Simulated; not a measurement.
## Single-point calculation of B$_{3}$N$_{2}$

- system: B$_{3}$N$_{2}$ (Pm-3m, 5 atoms in the cell)
- method: DFT PBE, scalar-relativistic, plane waves, PAW, spin-polarised

The structure was made by a generator, so it may or may not be a known phase.

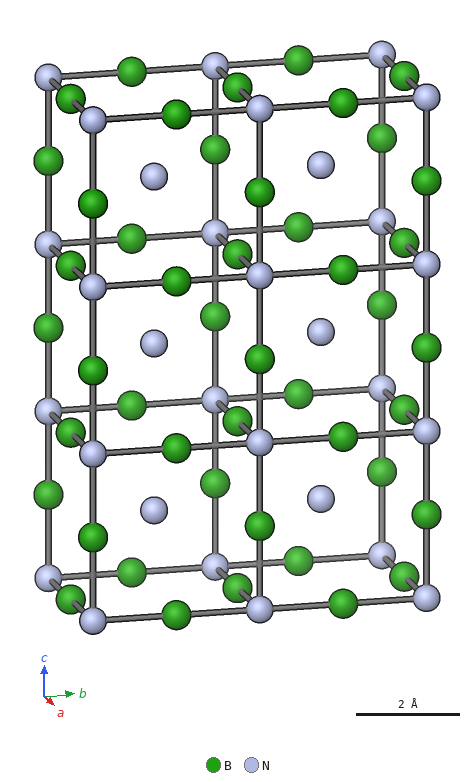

Figure 1. The structure as given in the input (ball-and-stick view of the cell of the calculation, repeated 1 × 2 × 3, seen slightly off an axis). An atom can appear more than once, as a periodic image.

### The input
```yaml
crystal:
  lattice:
    - [3.353159593, 0.0, 0.0]
    - [0.0, 3.353159593, 0.0]
    - [0.0, 0.0, 3.353159593]
  atoms:
    - { symbol: B, position: [0.5, 0.0, 0.0] }
    - { symbol: B, position: [0.0, 0.5, 0.0] }
    - { symbol: B, position: [0.0, 0.0, 0.5] }
    - { symbol: "N", position: [0.5, 0.5, 0.5], spin: 1.0 }
    - { symbol: "N", position: [0.0, 0.0, 0.0], spin: 1.0 }
basis:
  ecutwfc: 420
kpoints:
  mp_grid: { grid: [6, 6, 6] }
hamiltonian:
  xc: pbe
scf:
  occupations: { method: gaussian, width: 0.1 }
  lower_state_search: "off"
output:
  forces: true
  stress: true
  eigenvalues: true
  populations: true
magnetization:
  spin_polarized: true
```

Machine: 1 thread of Intel Xeon (Granite Rapids), 16 GiB of memory available, shared host.

Command:
```bash
dft run input.yaml --threads 1 --pin off --max-ram 2560MiB --backend cpu --events-out ev --progress --plain --runs-dir out
```

### Output
```
Engine: dft, x86_64-unknown-linux-gnu
Pseudopotentials: kind: paw
Pseudopotential: B, paw, valence charge 3, recommended cutoff 420 eV (normal), B.paw
Pseudopotential: N, paw, valence charge 5, recommended cutoff 420 eV (normal), N.paw
Functional definition: PBE
  parameter kappa = 0.804
  parameter beta = 0.06672455060314922
  exchange = pbe_x(kappa = kappa, mu = beta*pi^2/3)
  correlation = pbe_c(beta = beta)
Crystal: 5 atoms, lattice volume = 37.702 Å³
Basis set: ecut = 420 eV, 739 PW (Γ), exchange–correlation on 48×48×48 points (8 copies of the dense FFT grid, shifted against one another)
Bands: 16, of which v1, the nominal top of the filled ones, is band 10 counted from 1 (9 counted from 0)
Symmetry: 48 space group operations
Space group: Pm-3m (ITA 221), of the structure as read, at distance tolerance 3.4e-5 Å
Magnetic group: BNS 221.92 (UNI 1594), of the structure as read, at distance tolerance 3.4e-5 Å
k-points: 20 of 216
Non-local potential: B, projectors of the file, l = 0: 2, l = 1: 2, l = 2: 1
Non-local potential: N, projectors of the file, l = 0: 2, l = 1: 2, l = 2: 1
PAW form: soft (Blöchl's): semilocal exchange-correlation on the pseudo side does not see the compensation charge
PAW one-centre angular grid: B, 110 points (default); XC on 64 Gauss nodes
PAW one-centre angular grid: N, 110 points (default); XC on 64 Gauss nodes
Starting moments: Σ|m| = 2 μB on 2 of 5 sites
Initial wavefunctions: pseudopotential atomic-orbital guess
Functional: x = pbe(κ = 0.804, μ = 0.2195149727645171), c = pbe(β = 0.06672455060314922)
SCF iter   1: F=—  HF=-1223.251883 eV  |F-HF|=—  |Δ(HF+E_count)|=         —  Δρ=5.61e-2 (↑3.60e-2 ↓5.61e-2)  dr2=8.68e-1  dr2_m=5.72e-1  M=0.520 μB ∫|m|=0.537 μB  β_m=0.30  ethr=3.10e-3  ⟨swp⟩=5.3  Hψ=2973  notcnv=0
preconditioner: auto → none  [metal: Δε(μ)=0.102 eV  Ē_g=11.828 eV  σ=0.100 eV  W_gap=0.47  n_scr=6 (ndim 8)  ℏωp=26.4 eV  f_vac=0.000  D(μ)=1.85/eV (n_scr^D=18)  sad-step TF]
SCF iter   2: F=—  HF=-1223.311224 eV  |F-HF|=—  |Δ(HF+E_count)|=   5.93e-2  Δρ=3.99e-2 (↑2.93e-2 ↓3.99e-2)  dr2=2.60e-1  dr2_m=3.52e-1  M=0.400 μB ∫|m|=0.414 μB  β_m=0.30  ethr=3.10e-3  ⟨swp⟩=1.8  Hψ=1043  notcnv=0  defer=34
SCF iter   3: F=—  HF=-1223.385441 eV  |F-HF|=—  |Δ(HF+E_count)|=   7.42e-2  Δρ=2.86e-2 (↑2.86e-2 ↓2.43e-2)  dr2=5.46e-2  dr2_m=2.21e-1  M=0.306 μB ∫|m|=0.324 μB  β_m=0.30  ethr=1.37e-3  ⟨swp⟩=2.2  Hψ=1045  notcnv=0  defer=56
SCF iter   4: F=—  HF=-1223.445279 eV  |F-HF|=—  |Δ(HF+E_count)|=   5.98e-2  Δρ=2.08e-2 (↑2.08e-2 ↓1.99e-2)  dr2=1.49e-2  dr2_m=1.35e-1  M=0.248 μB ∫|m|=0.265 μB  β_m=0.30  ethr=2.87e-4  ⟨swp⟩=1.9  Hψ=882  notcnv=0  defer=59
SCF iter   5: F=—  HF=-1223.482851 eV  |F-HF|=—  |Δ(HF+E_count)|=   3.76e-2  Δρ=1.55e-2 (↑1.54e-2 ↓1.55e-2)  dr2=1.51e-4  dr2_m=8.22e-2  M=0.211 μB ∫|m|=0.224 μB  β_m=0.30  ethr=7.82e-5  ⟨swp⟩=2.3  Hψ=997  notcnv=0  defer=62
SCF iter   6: F=—  HF=-1223.505889 eV  |F-HF|=—  |Δ(HF+E_count)|=   2.30e-2  Δρ=1.21e-2 (↑1.21e-2 ↓1.21e-2)  dr2=1.98e-5  dr2_m=5.06e-2  M=0.186 μB ∫|m|=0.195 μB  β_m=0.30  ethr=7.95e-7  ⟨swp⟩=2.1  Hψ=1018  notcnv=0  defer=63
SCF iter   7: F=—  HF=-1223.519836 eV  |F-HF|=—  |Δ(HF+E_count)|=   1.39e-2  Δρ=9.58e-3 (↑9.50e-3 ↓9.58e-3)  dr2=1.42e-5  dr2_m=3.15e-2  M=0.166 μB ∫|m|=0.173 μB  β_m=0.30  ethr=1.04e-7  ⟨swp⟩=3.0  Hψ=1228  notcnv=0  defer=64
Mixer restart at iter 7: flushing history
spin-set hold released at iteration 7 (site moments contracting): the magnetisation degrees of freedom join the quasi-Newton model from the next iteration; the mixer history was flushed
SCF iter   8: F=—  HF=-1223.528396 eV  |F-HF|=—  |Δ(HF+E_count)|=   8.56e-3  Δρ=7.64e-3 (↑7.64e-3 ↓7.60e-3)  dr2=1.16e-5  dr2_m=2.01e-2  M=0.148 μB ∫|m|=0.152 μB  β_m=0.55  ethr=7.47e-8  ⟨swp⟩=3.1  Hψ=1218  notcnv=0  defer=64
SCF iter   9: F=—  HF=-1223.543817 eV  |F-HF|=—  |Δ(HF+E_count)|=   1.54e-2  Δρ=2.82e-3 (↑1.33e-3 ↓2.82e-3)  dr2=3.72e-3  dr2_m=1.08e-3  M=0.064 μB ∫|m|=0.064 μB  β_m=0.47  ethr=6.12e-8  ⟨swp⟩=3.4  Hψ=1400  notcnv=0  defer=64
SCF iter  10: F=—  HF=-1223.543858 eV  |F-HF|=—  |Δ(HF+E_count)|=   4.10e-5  Δρ=9.78e-4 (↑9.78e-4 ↓7.13e-4)  dr2=5.29e-5  dr2_m=2.44e-4  M=0.040 μB ∫|m|=0.040 μB  β_m=0.68  ethr=6.12e-8  ⟨swp⟩=2.9  Hψ=1235  notcnv=0  defer=60
SCF iter  11: F=—  HF=-1223.544078 eV  |F-HF|=—  |Δ(HF+E_count)|=   2.19e-4  Δρ=3.82e-4 (↑3.82e-4 ↓3.38e-4)  dr2=2.05e-6  dr2_m=4.45e-5  M=0.026 μB ∫|m|=0.026 μB  β_m=0.84  ethr=6.12e-8  ⟨swp⟩=2.1  Hψ=1060  notcnv=0  defer=60
SCF iter  12: F=—  HF=-1223.544163 eV  |F-HF|=—  |Δ(HF+E_count)|=   8.53e-5  Δρ=1.65e-4 (↑1.33e-4 ↓1.65e-4)  dr2=1.52e-5  dr2_m=4.07e-6  M=0.014 μB ∫|m|=0.014 μB  β_m=0.78  ethr=1.08e-8  ⟨swp⟩=3.1  Hψ=1217  notcnv=0  defer=60
SCF iter  13: F=—  HF=-1223.544166 eV  |F-HF|=—  |Δ(HF+E_count)|=   3.08e-6  Δρ=1.10e-4 (↑1.10e-4 ↓9.60e-5)  dr2=3.35e-6  dr2_m=2.86e-6  M=0.012 μB ∫|m|=0.012 μB  β_m=0.89  ethr=1.08e-8  ⟨swp⟩=2.0  Hψ=959  notcnv=0  defer=60
SCF iter  14: F=—  HF=-1223.544175 eV  |F-HF|=—  |Δ(HF+E_count)|=   9.05e-6  Δρ=5.54e-5 (↑5.43e-5 ↓5.54e-5)  dr2=4.72e-7  dr2_m=9.15e-7  M=0.006 μB ∫|m|=0.006 μB  β_m=0.95  ethr=1.08e-8  ⟨swp⟩=2.0  Hψ=952  notcnv=0  defer=60
iter 15 did not close the SCF: its close was put off for a magnetic moment that had not settled (scf_convergence_deferred on its scf_iter line)
SCF iter  15: F=-1223.544179 eV  HF=-1223.544179 eV  |F-HF|=6.49e-8  |Δ(HF+E_count)|=   3.85e-6  Δρ=1.31e-5 (↑1.25e-5 ↓1.31e-5)  dr2=1.21e-8  dr2_m=5.39e-8  M=0.002 μB ∫|m|=0.002 μB  β_m=0.96  ethr=5.26e-10  ⟨swp⟩=7.0  Hψ=3004  notcnv=0
iter 16 did not close the SCF: its close was put off for a magnetic moment that had not settled (scf_convergence_deferred on its scf_iter line)
SCF iter  16: F=-1223.544179 eV  HF=-1223.544179 eV  |F-HF|=7.16e-10  |Δ(HF+E_count)|=   2.34e-7  Δρ=1.26e-6 (↑1.25e-6 ↓1.26e-6)  dr2=5.02e-11  dr2_m=5.31e-10  M=0.000 μB ∫|m|=0.000 μB  β_m=0.94  ethr=6.34e-11  ⟨swp⟩=2.1  Hψ=2129  notcnv=0
SCF iter  17: F=-1223.544179 eV  HF=-1223.544179 eV  |F-HF|=1.59e-12  |Δ(HF+E_count)|=   2.36e-9  Δρ=1.42e-7 (↑9.00e-8 ↓1.42e-7)  dr2=4.68e-12  dr2_m=4.35e-12  M=0.000 μB ∫|m|=0.000 μB  ethr=1.00e-12  ⟨swp⟩=1.3  Hψ=1896  notcnv=0
WARN: the starting moments were not kept: the SCF closed with an absolute magnetisation of 1.2e-5 μB, where they sum to 2 μB in size (2 sites). That is at most 0.1 of that sum. Measured as dr2_m measures the in/out step, that magnetisation stands 1.7e-11 eV from none, at or under the dr2_threshold of 1.0e-7 eV: it is no larger than a step whose dr2_m would equal this threshold. The system may hold no moment; this SCF shows only that its start led to no more than that. To try another start: raise the starting moments (crystal.atoms[].spin, magnetization.per_species, magnetization.initial_magnetization, or on a non-collinear deck that types none of these the spinor_matrix: blocks that start its atoms; where the total moment is fixed, keep their sum and leave initial_magnetization as it is; typed ones take the place of any that the run laid by itself, positive ones on a crystal's lanthanoids without a Hubbard term where scf.initial_density.shell_occupations: [] is typed) or, if the notice of its spin-set hold's release reads "site moments contracting" or "site moments show no strong build", lengthen the hold (scf.mixing.spin_hold: { on: { confirm: 4 } }). Each may lead to a state that holds a moment. A second SCF, from the converged charge density, with the starting moments and any scf.initial_density.shell_occupations laid on it anew, would have followed, and was not run: the deck does not ask for one (magnetization.retry_lost_moments is false, the default). To let it run, set magnetization.retry_lost_moments: true and run the deck again, where that key's refused combinations let it; where memory then withholds it, that run's warning says so.
SCF 1 converged in 17 iterations: F = -1223.544179 eV  dr2 = 4.68e-12
  greatest PAW one-centre occupation: 0.842 electrons in one spin orbital (limit 2), on the N atom at site 3 (counted from 0), in its partial waves of l = 0
```

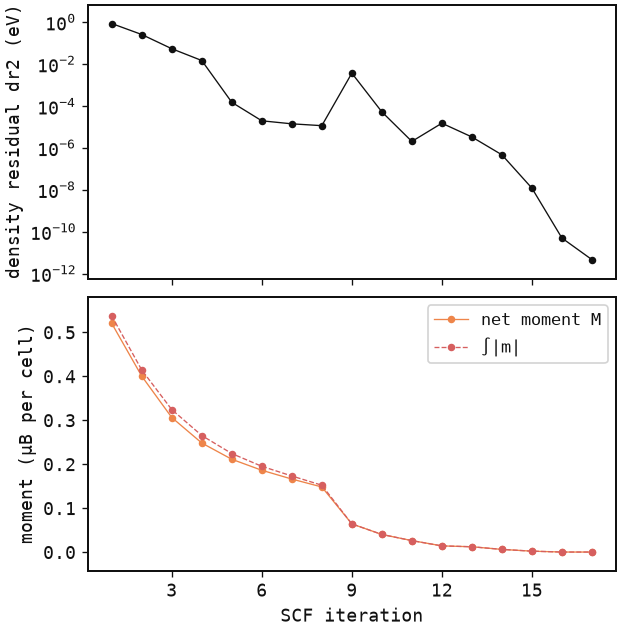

Figure 2. Convergence of the self-consistent field: density residual dr2 and magnetic moment against the SCF iteration. The residual falls unevenly and jumps up by a factor of two or more 2 times on the way down. The net moment goes from 0.5 to 0.0 μB per cell, and ∫|m| falls to zero.

```
SCF converged after 17 iterations
Magnetization: 0.0000 μB (9.5000 up, 9.5000 down)
Absolute magnetization: 0.0000 μB (∫|ρ↑−ρ↓|, with the PAW one-centre terms)
Spin contamination: 0.0000 ħ² per cell (⟨S²⟩ above its minimum at these occupations)
Per-site moments (μB) at R_I (Å): [(1.2141754802276e-6, 0.69158916605625), (1.2141754802532122e-6, 0.69158916605625), (1.214175480270665e-6, 0.69158916605625), (2.8462658264378217e-7, 0.9780547782270473), (1.5079082213756776e-6, 0.69158916605625)]
Free energy (F): -1223.544179 eV
Harris-Foulkes:  -1223.544179 eV  (|F-HF|=1.59e-12)
Internal energy: -1223.530360 eV  (E = F + TS)
E sigma→0 (E₀):  -1223.537270 eV
Entropy (-TS):   -0.013819 eV (-2.764 meV/atom)
Fermi energy:    10.432344 eV
--- Per-component energies (eV) ---
  E_band       = 34.556434
  E_kinetic    = 378.575405
  E_local      = -394.563627  (includes V_loc(G=0)·N_el)
  E_nonlocal   = 134.589246
  E_hartree    = 108.733603
  E_xc         = -209.840216
  E_vxc        = -258.611879  (∫ρ·V_xc dr)
  E_paw        = -487.182236  (= ΣΔE_a)
  E_vpaw       = -42.900073  (= ΣTr[D̂ρ^β])
  E_aug_tail   = 0.000169  (compensation charges beyond the density's cutoff)
  E_ewald      = -753.842704
  E_smearing   = -0.013819  (= −TS)
  E_closure    = 0.000000  (closes the sum)
  Σ components = -1223.544179   (vs F -1223.544179, Δ=0.00e0)
--- Forces (eV/Å), atoms counted from 1 ---
  atom   1  B     -0.00000000    -0.00000000     0.00000000
  atom   2  B      0.00000000     0.00000000     0.00000000
  atom   3  B      0.00000000    -0.00000000     0.00000000
  atom   4  N      0.00000000    -0.00000000    -0.00000000
  atom   5  N     -0.00000000     0.00000000     0.00000000
  max |Σ_I F_I| component: 2.24e-30 eV/Å
--- Stress (GPa, compression-positive) ---
       -0.006833      -0.000000      -0.000000
       -0.000000      -0.006833       0.000000
        0.000000       0.000000      -0.006833
  P = ⅓ Tr σ = -0.0068 GPa (-0.068 kbar)
--- Band table (eV; the first three rows and the last of 40) ---
  k-point 0 ↑: bands = ["-10.8685", "-3.7755", "-0.1352", "-0.1352", "-0.1352", "7.6908", "7.6908", "7.6908", "7.9446", "7.9446", "8.9680", "13.9700", "13.9700", "13.9700", "16.1185", "16.1185"]
  k-point 1 ↑: bands = ["-10.7289", "-4.2023", "-0.0569", "0.0143", "0.0143", "6.1218", "7.5316", "7.5316", "8.1639", "9.1952", "10.3834", "13.2737", "13.4337", "13.4337", "15.6481", "15.6481"]
  k-point 2 ↑: bands = ["-10.4067", "-5.0522", "0.2386", "0.3506", "0.3506", "4.5943", "7.0711", "7.0711", "8.7729", "11.6194", "11.8940", "12.1162", "13.0303", "13.0303", "14.5890", "14.5890"]
  k-point 19 ↓: bands = ["-9.6681", "-3.2876", "-0.5796", "-0.5796", "-0.5796", "3.0325", "3.0325", "3.0325", "13.5675", "13.5675", "13.5675", "14.6601", "14.6601", "14.6601", "15.6239", "15.6239"]
--- Löwdin populations: 5 sites ---
  site symbol       q [e]    m [muB]
     0      B      2.7604     0.0000
     1      B      2.7604     0.0000
     2      B      2.7604     0.0000
     3      N      5.4214     0.0000
     4      N      5.1816     0.0000
  spilling = 0.006089 (of n_electrons = 19.000000)
```

### File populations.tsv
```
# site	symbol	l	j	q_up	q_dn
# orbitals = lowdin
# n_electrons = 19.000000
# spilling = 0.006089
0	B	0_2S	-	0.531791	0.531791
0	B	1_2P	-	0.848430	0.848427
1	B	0_2S	-	0.531791	0.531791
1	B	1_2P	-	0.848430	0.848427
2	B	0_2S	-	0.531791	0.531791
2	B	1_2P	-	0.848430	0.848427
3	N	0_2S	-	0.907499	0.907498
3	N	1_2P	-	1.803217	1.803218
4	N	0_2S	-	0.651023	0.651022
4	N	1_2P	-	1.939755	1.939754
```

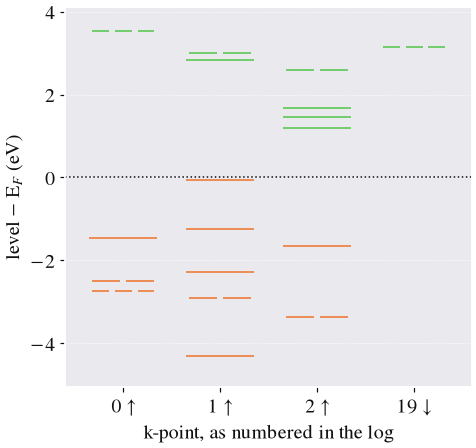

Figure 3. Kohn–Sham levels near the Fermi level (dotted) at the few k-points that the log prints; levels within 0.02 eV of each other stand side by side. The system is metallic on the full mesh.

### Key numbers

```csv
quantity,value
outcome,converged
space group (tolerance 0.01 Å),Pm-3m (221)
electrons treated,19
free energy,−1223.5442 eV
Fermi energy,10.432 eV
gap on the k-point mesh,none (metallic)
net moment of the cell,0.00 μB
integrated absolute moment,0.00 μB
pressure,−0.01 GPa
largest force (length of the vector),under 0.001 eV/Å
wall time,1.7 s
peak memory,0.33 GiB
```

Warnings of the run: some starting moments were not kept.
